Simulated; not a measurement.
# MgO (Fm-3m): V_O-Zn_Mg, q = +1

One charge state (+1) of a complex in MgO (Fm-3m), run in a cell of 54 host atoms with 1 site emptied and Zn put on another atom's site.

Calculated with an electronic-structure code; plane-wave PAW DFT, r2SCAN; relaxation and single points of a defect supercell at fixed charge in a uniform background.

### 1. Starting point

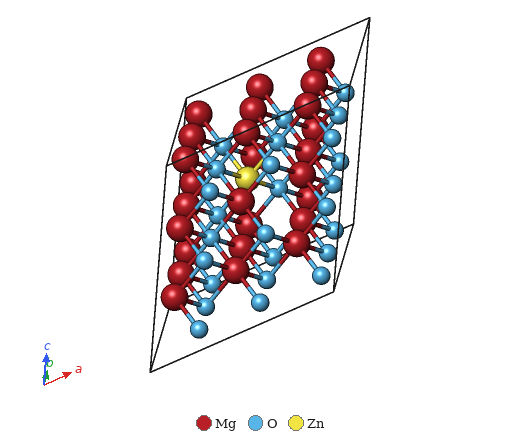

Start, viewed slightly off an axis; magnesium red, oxygen blue, zinc yellow.

The cell holds 53 atoms: 26 Mg, 26 O and 1 Zn. Cell: a = 8.925 Å, b = 8.925 Å, c = 8.925 Å, α = 60.0°, β = 60.0°, γ = 60.0°. It derives from MgO (space group Fm-3m). Nearest the centre at fractional (0.417, 0.583, 0.583): Zn34 at 1.05 Å, Mg28 at 2.35 Å, Mg32 at 2.35 Å, O12 at 2.35 Å, Mg46 at 2.35 Å, Mg50 at 2.35 Å, O29 at 2.35 Å, O16 at 2.35 Å. The cell carries charge +1.

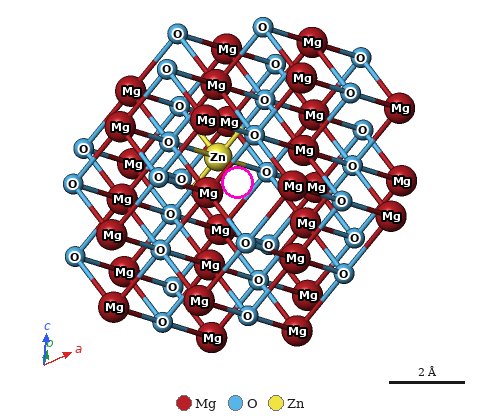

The atoms within 5 Å of the centre. A ring marks the centre wherever it is empty.

As a file:

```xyz
53
Lattice="0.0000 6.3112 6.3112 6.3112 0.0000 6.3112 6.3112 6.3112 0.0000" Properties=species:S:1:pos:R:3 pbc="T T T"
Mg    0.0000    0.0000    0.0000
O     2.1037    2.1037    2.1037
Mg    2.1037    2.1037    0.0000
O     4.2075    4.2075    2.1037
Mg    4.2075    4.2075    0.0000
O     6.3112    6.3112    2.1037
Mg    2.1037    0.0000    2.1037
O     4.2075    2.1037    4.2075
Mg    4.2075    2.1037    2.1037
O     6.3112    4.2075    4.2075
Mg    6.3112    4.2075    2.1037
O     8.4150    6.3112    4.2075
Mg    4.2075    0.0000    4.2075
O     6.3112    2.1037    6.3112
Mg    6.3112    2.1037    4.2075
O     8.4150    4.2075    6.3112
Mg    8.4150    4.2075    4.2075
O    10.5187    6.3112    6.3112
Mg    0.0000    2.1037    2.1037
O     2.1037    4.2075    4.2075
Mg    2.1037    4.2075    2.1037
O     4.2075    6.3112    4.2075
Mg    4.2075    6.3112    2.1037
O     6.3112    8.4150    4.2075
Mg    2.1037    2.1037    4.2075
O     4.2075    4.2075    6.3112
Mg    4.2075    4.2075    4.2075
Mg    6.3112    6.3112    4.2075
O     8.4150    8.4150    6.3112
Mg    4.2075    2.1037    6.3112
O     6.3112    4.2075    8.4150
Mg    6.3112    4.2075    6.3112
O     8.4150    6.3112    8.4150
Zn    8.4150    6.3112    6.3112
O    10.5187    8.4150    8.4150
Mg    0.0000    4.2075    4.2075
O     2.1037    6.3112    6.3112
Mg    2.1037    6.3112    4.2075
O     4.2075    8.4150    6.3112
Mg    4.2075    8.4150    4.2075
O     6.3112   10.5187    6.3112
Mg    2.1037    4.2075    6.3112
O     4.2075    6.3112    8.4150
Mg    4.2075    6.3112    6.3112
O     6.3112    8.4150    8.4150
Mg    6.3112    8.4150    6.3112
O     8.4150   10.5187    8.4150
Mg    4.2075    4.2075    8.4150
O     6.3112    6.3112   10.5187
Mg    6.3112    6.3112    8.4150
O     8.4150    8.4150   10.5187
Mg    8.4150    8.4150    8.4150
O    10.5187   10.5187   10.5187
```

Screening for the image-charge correction: ε∞ = 3.24, ε0 = 10.37, from a response run on this crystal (DFPT, PBEsol) at that run's own cell.

The cell's shortest repeat is 8.9 Å.

The run is spin-polarised, with the moment locked to 1 μB.

### 2. Geometry, r2SCAN

Random displacements of about 0.05 Å break the site symmetry at the start, so that the relaxation can reach a distorted minimum if there is one. Forces are taken at one point at (¼, ¼, ¼). The cell holds 1 electron fewer than the neutral one, with a uniform background that keeps it neutral on the whole. The electron count is odd, so at least one spin is unpaired; this run locks the moment at 1 μB.

Contents of qp1_M1.relax/input.yaml:

```yaml
crystal:
  lattice:
    - [0.0, 2.10374764, 2.10374764]
    - [2.10374764, 0.0, 2.10374764]
    - [2.10374764, 2.10374764, 0.0]
  atoms:
    - { symbol: Mg, position: [0.0, 0.0, 0.0] }
    - { symbol: O, position: [0.5, 0.5, 0.5] }
  supercell: [3, 3, 3]
  defects: [{ vacancy: 27 }, { substitution: { at: 34, symbol: Zn } }]
total_charge: 1
basis:
  ecutwfc: 500
  xc_grid: 2
hamiltonian:
  xc: r2scan
  pseudopotentials: { kind: paw, paw: { folder: soft_1 } }
kpoints:
  mp_grid: { grid: [1, 1, 1], shift: [0.25, 0.25, 0.25] }
magnetization:
  spin_polarized: true
  initial_magnetization: 1
  spin_locking: { lock_magnetization: hard }
scf:
  occupations: { method: fixed }
  max_iter: 60
output:
  forces: true
  charged_corrections:
    epsilon: 3.24
    static_epsilon: 10.37
    defect_position: [0.416667, 0.583333, 0.583333]
relax:
  f_tol: 0.02
  max_steps: 80
  random_displacement: { amplitude: 0.05, seed: 3540 }
checkpoint:
  write: "../qp1_M1.relax.run"
  compress: false
  write_wavefunctions: true
  write_every: 100000
```

Launch:

```console
$ dft run input.yaml --threads 4 --pin off --max-ram 15073MiB --backend cpu --events-out ev --progress --plain --runs-dir out
```

Numbers of over 12 decimals in the logs are rounded to 6 here.

What it wrote:

```text
[... repeated set-up lines and file paths are left out, and long positions are rounded to six places ...]
Warning: This run holds its total moment fixed (magnetization.spin_locking.lock_magnetization: hard) and mixes its density by anderson or broyden (scf.mixing.algorithm, typed or taken by auto). [...]
Engine: dft, aarch64-unknown-linux-gnu
Pseudopotentials: kind: paw
Pseudopotential: Mg, paw, valence charge 10, recommended cutoff 500 eV (meta_gga), soft_1/Mg.paw
Pseudopotential: O, paw, valence charge 6, recommended cutoff 500 eV (meta_gga), soft_1/O.paw
Pseudopotential: Zn, paw, valence charge 12, recommended cutoff 500 eV (meta_gga), soft_1/Zn.paw
Functional definition: r2SCAN
  parameter k0 = 0.174
  parameter k1 = 0.065
  parameter a1 = 4.9479
  exchange = r2scan_x(k0 = k0, k1 = k1, a1 = a1)
  correlation = r2scan_c
Crystal: 53 atoms, lattice volume = 502.776 Å³
Basis set: ecut = 500 eV, 12675 PW (Γ), exchange–correlation on 144×144×144 points (8 copies of the dense FFT grid, shifted against one another)
Bands: 267, of which v1, the nominal top of the filled ones, is band 214 counted from 1 (213 counted from 0)
Symmetry: 1 space group operations
k-points: 1
Non-local potential: Mg, projectors of the file, l = 0: 3, l = 1: 2, l = 2: 1
Non-local potential: O, projectors of the file, l = 0: 2, l = 1: 2, l = 2: 1
Non-local potential: Zn, projectors of the file, l = 0: 2, l = 1: 2, l = 2: 3, l = 3: 1
PAW form: soft (Blöchl's): semilocal exchange-correlation on the pseudo side does not see the compensation charge
PAW frozen core: Mg, regenerated for the run's functional (the file was generated under x = pbe(κ = 0.804, μ = 0.219515), c = pbe(β = 0.066725))
PAW frozen core: O, regenerated for the run's functional (the file was generated under x = pbe(κ = 0.804, μ = 0.219515), c = pbe(β = 0.066725))
PAW frozen core: Zn, regenerated for the run's functional (the file was generated under x = pbe(κ = 0.804, μ = 0.219515), c = pbe(β = 0.066725))
PAW one-centre angular grid: Mg, 302 points (default); XC on 224 Gauss nodes
PAW one-centre angular grid: O, 302 points (default); XC on 160 Gauss nodes
PAW one-centre angular grid: Zn, 590 points (default); XC on 160 Gauss nodes
Initial density: superposition of atomic densities (chi_scale 0.1, normalization cell, long waves kept (reshape's long-wave potential 0.29 eV rms))
Starting moments: Σ|m| = 1 μB on 53 of 53 sites
Initial wavefunctions: pseudopotential atomic-orbital guess
Functional: x = r2scan, c = r2scan; τ floored in thin density (d = 2e-4 eV/Å³)
SCF iter   1: F=—  HF=-68277.296736 eV  |F-HF|=—  |Δ(HF+E_count)|=         —  Δρ=4.53e-2 (↑4.17e-2 ↓4.53e-2)  dr2=2.00e1  dr2_τ=4.33e-1  dr2_m=7.27e-2  M=1.000 μB ∫|m|=1.053 μB  β_m=1.20  ethr=3.10e-3  ⟨swp⟩=4.0  Hψ=1540  notcnv=0  defer=102
preconditioner: auto → Resta (q_TF=auto, 2.655 Å⁻¹)  ε∞=3.1  [insulator: Δε(μ)=1.723 eV  Ē_g=16.787 eV  n_scr=168 (ndim 8)  ℏωp=24.5 eV  f_vac=0.000  ε∞_Penn≈3.1]
spin=Collinear: Resta preconditioning applied to the charge; magnetization (m = ρ↑ − ρ↓) channel mixes plain (no charge-response kernel on spin).
SCF iter   2: F=—  HF=-68282.319441 eV  |F-HF|=—  |Δ(HF+E_count)|=    5.02e0  Δρ=2.98e-2 (↑2.98e-2 ↓2.92e-2)  dr2=1.00e1  dr2_τ=8.37e-2  dr2_m=1.83e-3  M=1.000 μB ∫|m|=1.126 μB  β_m=1.20  ethr=3.10e-3  ⟨swp⟩=3.0  Hψ=1006  notcnv=0  defer=102  κ⁻¹=1.0e0(r=1)
SCF iter   3: F=—  HF=-68285.937368 eV  |F-HF|=—  |Δ(HF+E_count)|=    3.62e0  Δρ=1.00e-2 (↑9.07e-3 ↓1.00e-2)  dr2=1.22e0  dr2_τ=2.20e-2  dr2_m=7.82e-3  M=1.000 μB ∫|m|=1.100 μB  β_m=1.20  ethr=2.35e-3  ⟨swp⟩=2.0  Hψ=956  notcnv=0  defer=98  κ⁻¹=8.7e-2(r=2)
SCF iter   4: F=—  HF=-68286.976276 eV  |F-HF|=—  |Δ(HF+E_count)|=    1.04e0  Δρ=4.53e-3 (↑4.46e-3 ↓4.53e-3)  dr2=1.82e-1  dr2_τ=3.70e-3  dr2_m=2.13e-3  M=1.000 μB ∫|m|=1.094 μB  β_m=1.20  ethr=2.87e-4  ⟨swp⟩=3.5  Hψ=954  notcnv=0  defer=103  κ⁻¹=1.5e-2(r=3)
SCF iter   5: F=—  HF=-68287.094859 eV  |F-HF|=—  |Δ(HF+E_count)|=   1.19e-1  Δρ=2.31e-3 (↑2.31e-3 ↓2.11e-3)  dr2=4.09e-2  dr2_τ=7.13e-4  dr2_m=7.50e-4  M=1.000 μB ∫|m|=1.091 μB  β_m=1.20  ethr=4.26e-5  ⟨swp⟩=3.0  Hψ=871  notcnv=0  defer=103  κ⁻¹=3.6e-3(r=4)
SCF iter   6: F=—  HF=-68287.118058 eV  |F-HF|=—  |Δ(HF+E_count)|=   2.32e-2  Δρ=6.84e-4 (↑6.13e-4 ↓6.84e-4)  dr2=4.04e-3  dr2_τ=8.03e-5  dr2_m=8.11e-5  M=1.000 μB ∫|m|=1.091 μB  β_m=1.20  ethr=9.57e-6  ⟨swp⟩=3.0  Hψ=1006  notcnv=0  defer=103  κ⁻¹=8.4e-4(r=5)
SCF iter   7: F=—  HF=-68287.123603 eV  |F-HF|=—  |Δ(HF+E_count)|=   5.55e-3  Δρ=3.62e-4 (↑3.54e-4 ↓3.62e-4)  dr2=9.31e-4  dr2_τ=3.32e-5  dr2_m=1.94e-6  M=1.000 μB ∫|m|=1.091 μB  β_m=1.20  ethr=9.47e-7  ⟨swp⟩=3.0  Hψ=867  notcnv=0  defer=103  κ⁻¹=3.2e-5(r=6)
SCF iter   8: F=—  HF=-68287.125931 eV  |F-HF|=—  |Δ(HF+E_count)|=   2.33e-3  Δρ=1.43e-4 (↑1.43e-4 ↓1.41e-4)  dr2=1.37e-4  dr2_τ=5.58e-6  dr2_m=2.17e-6  M=1.000 μB ∫|m|=1.091 μB  β_m=1.20  ethr=2.18e-7  ⟨swp⟩=2.0  Hψ=867  notcnv=0  defer=103  κ⁻¹=1.2e-5(r=7)
SCF iter   9: F=—  HF=-68287.126335 eV  |F-HF|=—  |Δ(HF+E_count)|=   4.04e-4  Δρ=7.47e-5 (↑7.35e-5 ↓7.47e-5)  dr2=4.91e-5  dr2_τ=5.18e-7  dr2_m=1.00e-7  M=1.000 μB ∫|m|=1.091 μB  β_m=1.20  ethr=3.21e-8  ⟨swp⟩=2.0  Hψ=865  notcnv=0  defer=103  κ⁻¹=1.2e-6(r=8)
SCF iter  10: F=—  HF=-68287.126381 eV  |F-HF|=—  |Δ(HF+E_count)|=   4.65e-5  Δρ=3.65e-5 (↑3.29e-5 ↓3.65e-5)  dr2=1.24e-5  dr2_τ=8.78e-8  dr2_m=1.11e-7  M=1.000 μB ∫|m|=1.091 μB  β_m=1.20  ethr=1.15e-8  ⟨swp⟩=2.0  Hψ=601  notcnv=0  defer=103  κ⁻¹=5.2e-7(r=8)
SCF iter  11: F=-68287.126380 eV  HF=-68287.126381 eV  |F-HF|=1.47e-6  |Δ(HF+E_count)|=   4.22e-7  Δρ=1.09e-5 (↑1.09e-5 ↓1.04e-5)  dr2=1.49e-6  dr2_τ=1.62e-8  dr2_m=2.10e-8  M=1.000 μB ∫|m|=1.091 μB  ethr=2.34e-9  ⟨swp⟩=4.0  Hψ=1268  notcnv=0
SCF 1 converged in 11 iterations: F = -68287.126380 eV  dr2 = 1.49e-6
  greatest PAW one-centre occupation: 1.000 electrons in one spin orbital (limit 2), on the Mg atom at site 22 (counted from 0), in its partial waves of l = 0
relax step   1: F+E_penalty+E_count = -68287.12637954 eV  Δ(F+E_penalty+E_count) = +0.000e0 eV  max|allowed force component| = 1.448e0 eV/Å  Δτ_max = 0.0000 Å  (11 SCF iters, dr2 threshold 1.00e-5 eV, accepted)
[... the SCF cycles and remarks between the steps are left out from here to the last step ...]
relax step   2: F+E_penalty+E_count = -68287.90384212 eV  Δ(F+E_penalty+E_count) = -7.775e-1 eV  max|allowed force component| = 5.637e-1 eV/Å  Δτ_max = 0.0868 Å  (7 SCF iters, dr2 threshold 1.00e-4 eV, accepted)
relax step   3: F+E_penalty+E_count = -68288.18483308 eV  Δ(F+E_penalty+E_count) = -2.810e-1 eV  max|allowed force component| = 6.364e-2 eV/Å  Δτ_max = 0.0527 Å  (8 SCF iters, dr2 threshold 1.99e-5 eV, accepted)
relax step   4: F+E_penalty+E_count = -68288.18535452 eV  Δ(F+E_penalty+E_count) = -5.214e-4 eV  max|allowed force component| = 2.123e-2 eV/Å  Δτ_max = 0.0086 Å  (8 SCF iters, accepted)
SCF iter   1: F=—  HF=-68288.184924 eV  |F-HF|=—  |Δ(HF+E_count)|=         —  Δρ=1.06e-4 (↑1.04e-4 ↓1.06e-4)  dr2=1.19e-4  dr2_τ=3.47e-4  dr2_m=7.35e-7  M=1.000 μB ∫|m|=1.083 μB  β_m=1.20  ethr=5.38e-7  ⟨swp⟩=5.0  Hψ=961  notcnv=0  defer=103
SCF iter   2: F=—  HF=-68288.184908 eV  |F-HF|=—  |Δ(HF+E_count)|=   1.60e-5  Δρ=7.26e-5 (↑7.26e-5 ↓7.25e-5)  dr2=5.57e-5  dr2_τ=8.74e-7  dr2_m=1.29e-7  M=1.000 μB ∫|m|=1.083 μB  β_m=1.20  ethr=2.79e-8  ⟨swp⟩=2.0  Hψ=792  notcnv=0  defer=103  κ⁻¹=1.0e0(r=1)
SCF iter   3: F=—  HF=-68288.185464 eV  |F-HF|=—  |Δ(HF+E_count)|=   5.56e-4  Δρ=4.30e-5 (↑4.28e-5 ↓4.30e-5)  dr2=1.99e-5  dr2_τ=3.23e-7  dr2_m=6.30e-8  M=1.000 μB ∫|m|=1.083 μB  β_m=1.20  ethr=1.30e-8  ⟨swp⟩=2.0  Hψ=527  notcnv=0  defer=98  κ⁻¹=2.6e-2(r=2)
SCF iter   4: F=—  HF=-68288.185467 eV  |F-HF|=—  |Δ(HF+E_count)|=   3.13e-6  Δρ=7.82e-6 (↑7.48e-6 ↓7.82e-6)  dr2=7.94e-7  dr2_τ=1.10e-8  dr2_m=2.23e-8  M=1.000 μB ∫|m|=1.083 μB  β_m=1.20  ethr=4.65e-9  ⟨swp⟩=2.0  Hψ=829  notcnv=0  defer=98  κ⁻¹=1.7e-3(r=3)
SCF iter   5: F=—  HF=-68288.185467 eV  |F-HF|=—  |Δ(HF+E_count)|=   3.35e-7  Δρ=5.32e-6 (↑5.32e-6 ↓5.25e-6)  dr2=4.10e-7  dr2_τ=4.93e-9  dr2_m=8.92e-10  M=1.000 μB ∫|m|=1.083 μB  β_m=1.20  ethr=1.86e-10  ⟨swp⟩=2.0  Hψ=573  notcnv=0  defer=98  κ⁻¹=2.0e-4(r=4)
SCF iter   6: F=—  HF=-68288.185467 eV  |F-HF|=—  |Δ(HF+E_count)|=   1.51e-7  Δρ=2.02e-6 (↑1.69e-6 ↓2.02e-6)  dr2=5.00e-8  dr2_τ=6.79e-10  dr2_m=1.07e-9  M=1.000 μB ∫|m|=1.083 μB  β_m=1.20  ethr=2.34e-11  ⟨swp⟩=2.0  Hψ=1565  notcnv=0  κ⁻¹=4.2e-5(r=5)
SCF iter   7: F=-68288.185467 eV  HF=-68288.185467 eV  |F-HF|=3.32e-9  |Δ(HF+E_count)|=   1.00e-8  Δρ=6.64e-7 (↑6.64e-7 ↓6.23e-7)  dr2=6.13e-9  dr2_τ=1.10e-10  dr2_m=1.20e-10  M=1.000 μB ∫|m|=1.083 μB  ethr=1.17e-11  ⟨swp⟩=3.0  Hψ=1136  notcnv=0
SCF 5 converged in 7 iterations: F = -68288.185467 eV  dr2 = 6.13e-9
relax step   5: F+E_penalty+E_count = -68288.18546728 eV  Δ(F+E_penalty+E_count) = -1.128e-4 eV  max|allowed force component| = 6.974e-3 eV/Å  Δτ_max = 0.0027 Å  (7 SCF iters, accepted)
NSCF: frozen V_eff on 1 k-points
the band table was solved once a step of the walk had ended and its energy, with any forces and stress, was formed, with the checks that follow a solve (2232 applications of the Hamiltonian). They found nothing against the state; [...]
iter 1 solved again at ethr=1.43e-12 eV; its pass at ethr=3.10e-3 eV (dr2=6.10e-9 eV) is discarded
SCF iter   1: F=—  HF=-68288.185467 eV  |F-HF|=—  |Δ(HF+E_count)|=         —  Δρ=6.63e-7 (↑6.63e-7 ↓6.22e-7)  dr2=6.11e-9  dr2_τ=1.10e-10  dr2_m=1.20e-10  M=1.000 μB ∫|m|=1.083 μB  β_m=1.20  ethr=1.43e-12  ⟨swp⟩=2.0  Hψ=1649  notcnv=0
SCF iter   2: F=-68288.185467 eV  HF=-68288.185467 eV  |F-HF|=2.30e-9  |Δ(HF+E_count)|=   2.14e-9  Δρ=4.48e-7 (↑4.45e-7 ↓4.48e-7)  dr2=3.19e-9  dr2_τ=4.37e-11  dr2_m=4.79e-12  M=1.000 μB ∫|m|=1.083 μB  ethr=1.43e-12  ⟨swp⟩=2.0  Hψ=952  notcnv=0
SCF 6 converged in 2 iterations: F = -68288.185467 eV  dr2 = 3.19e-9
NSCF: frozen V_eff on 1 k-points
the band table was solved once a step of the walk had ended and its energy, with any forces and stress, was formed, with the checks that follow a solve (1563 applications of the Hamiltonian). They found nothing against the state; [...]
SCF converged after 2 iterations
Stability not checked: this state was not tested for a lower state beside it, because the mixer in use, unlike msr1, does not test its closes by its own steps (another_mixer; see scf.mixing.algorithm and scf.lower_state_search)
Magnetization: 1.0000 μB (214.0000 up, 213.0000 down)
Absolute magnetization: 1.0807 μB (∫|ρ↑−ρ↓|, with the PAW one-centre terms)
Spin contamination: 0.0024 ħ² per cell (⟨S²⟩ above its minimum at these occupations)
Per-site moments (μB) at R_I (Å): [(-2.0753185458104148e-5, 0.861252), (0.00045415, 0.866230), (0.00131277, 0.863213), [... 50 left out ...]
Free energy (F): -68288.185467 eV
Harris-Foulkes:  -68288.185467 eV  (|F-HF|=2.30e-9)
Internal energy: -68288.185467 eV  (E = F + TS)
E sigma→0 (E₀):  -68288.185467 eV
Fermi energy:    9.484754 (↑ 9.484754, ↓ 7.694483) eV
--- Per-component energies (eV) ---
  E_band       = -8111.035611
  E_kinetic    = 6490.733874
  E_local      = -46421.685357  (includes V_loc(G=0)·N_el)
  E_nonlocal   = 7243.761334
  E_hartree    = 15596.582132
  E_xc         = -2625.361683
  E_vxc        = -3732.411018  (∫ρ·V_xc dr)
  E_paw        = -14118.225951  (= ΣΔE_a)
  E_vpaw       = -3122.205738  (= ΣTr[D̂ρ^β])
  E_aug_tail   = 0.007289  (compensation charges beyond the density's cutoff)
  E_vtau       = 237.600539  (kinetic-family band-sum trace: ∫τ·v_τ [+ j·A + Jᵃ·Aᵃ] dr)
  E_ewald      = -34452.302609
  E_core_change = -1.694496  (= ΣΔE_core)
  E_smearing   = -0.000000  (= −TS)
  E_closure    = -0.000000  (closes the sum)
  E_deformation_potential = 18.126379  (in the stress; not in F)
  Σ components = -68288.185467   (vs F -68288.185467, Δ=0.00e0)
--- Forces (eV/Å), atoms counted from 1 ---
  atom   1  Mg     0.00041382     0.00024485     0.00009236
  atom   2  O      0.00049455     0.00010956    -0.00008150
  [... 9 atoms left out ...]
  atom  12  O      0.00040112    -0.00643070    -0.00057757
  [... 3 atoms left out ...]
  atom  16  O      0.00063707    -0.00031908    -0.00703453
  [... 8 atoms left out ...]
  atom  25  Mg     0.00090848     0.00150077    -0.00132436
  [... 2 atoms left out ...]
  atom  28  Mg     0.00123833    -0.00050893    -0.00081306
  atom  29  O      0.00108647    -0.00002435     0.00656367
  [... 2 atoms left out ...]
  atom  32  Mg     0.00150668    -0.00069534    -0.00069861
  atom  33  O      0.00119519     0.00704687     0.00005312
  atom  34  Zn    -0.00000785    -0.00050550    -0.00044227
  [... 11 atoms left out ...]
  atom  46  Mg     0.00159656     0.00106230     0.00044020
  [... 3 atoms left out ...]
  atom  50  Mg     0.00192114     0.00057284     0.00096527
  [... 3 atoms left out ...]
  max |Σ_I F_I| component: 3.42e-2 eV/Å
--- Charged-cell corrections in eV (Makov–Payne, q = +1.000 e, ε = 10.370) ---
  F (periodic)     = -68288.185467  (uncorrected; the corrections below are reported, never added to it)
  E_corr1          = +0.252188  (monopole, q²α_M/2εL)
  F Makov-Payne    = -68287.933279  (F + E_corr1; no measured alignment; for a localised charge, not one spread in a band: unchecked)
  no potential alignment in this run, which stands beside a crystal: run the host's input off dft write-host-input, and read the two finished runs by dft place-levels (neither reads a slab, a wire or a sheet, whose cell leaves a vacuum)
--- Band table (eV) ---
  k-point 0 ↑: bands = ["-67.4574", "-67.4566", "-67.4545", "-67.4536", [... 259 left out ...] "21.0447", "21.0826", "21.2447", "21.3154"]
  k-point 0 ↓: bands = ["-67.4511", "-67.4503", "-67.4481", "-67.4473", [... 259 left out ...] "21.0672", "21.1010", "21.2556", "21.3277"]
--- Relaxed structure (5 steps of the walk, 5 accepted, 0 SCFs on fresh bases) ---
  F+E_penalty+E_count = -68288.18546728 eV   max|allowed force component| = 6.974e-3 eV/Å
  atoms:
    - { symbol: Mg, position: [-0.000472, 0.000332, 0.000658] }
    - { symbol: O, position: [0.165556, 0.167096, 0.167418] }
    [... 9 atoms left out ...]
    - { symbol: O, position: [0.165823, 0.498434, 0.834217] }
    [... 3 atoms left out ...]
    - { symbol: O, position: [0.165826, 0.833896, 0.498749] }
    [... 8 atoms left out ...]
    - { symbol: Mg, position: [0.332306, 0.333826, 0.001613] }
    [... 2 atoms left out ...]
    - { symbol: Mg, position: [0.324110, 0.326283, 0.676030] }
    - { symbol: O, position: [0.501705, 0.498441, 0.834232] }
    [... 2 atoms left out ...]
    - { symbol: Mg, position: [0.324109, 0.675713, 0.326595] }
    - { symbol: O, position: [0.501703, 0.833907, 0.498763] }
    - { symbol: Zn, position: [0.330814, 0.668920, 0.669240] }
    [... 11 atoms left out ...]
    - { symbol: Mg, position: [0.673570, 0.326436, 0.676036] }
    [... 3 atoms left out ...]
    - { symbol: Mg, position: [0.673577, 0.675717, 0.326750] }
    [... 3 atoms left out ...]
```

Run time: 2.2 min. Hardware: 4 threads of Arm Neoverse V2, shared host; peak memory 2.4 GiB; 8.4 min of CPU time.

(Part 1 of 2 ends here.)

[Logs are printed without paths, hosts, clocks, repeated set-up lines and the standing remarks that a program may print on its own settings, such as how far it seeks lower states.]

[Hosts, paths, dates, database ids (printed as entryN), source tags and the programs' standing remarks are cut or masked in the printed files.]

[A defect's name tells the site on which it was built; relaxed atoms can leave that site.]

[For some hosts the program warned that the k-mesh of the response run may be too coarse for force constants and the static dielectric constant; such warnings are not shown here.]
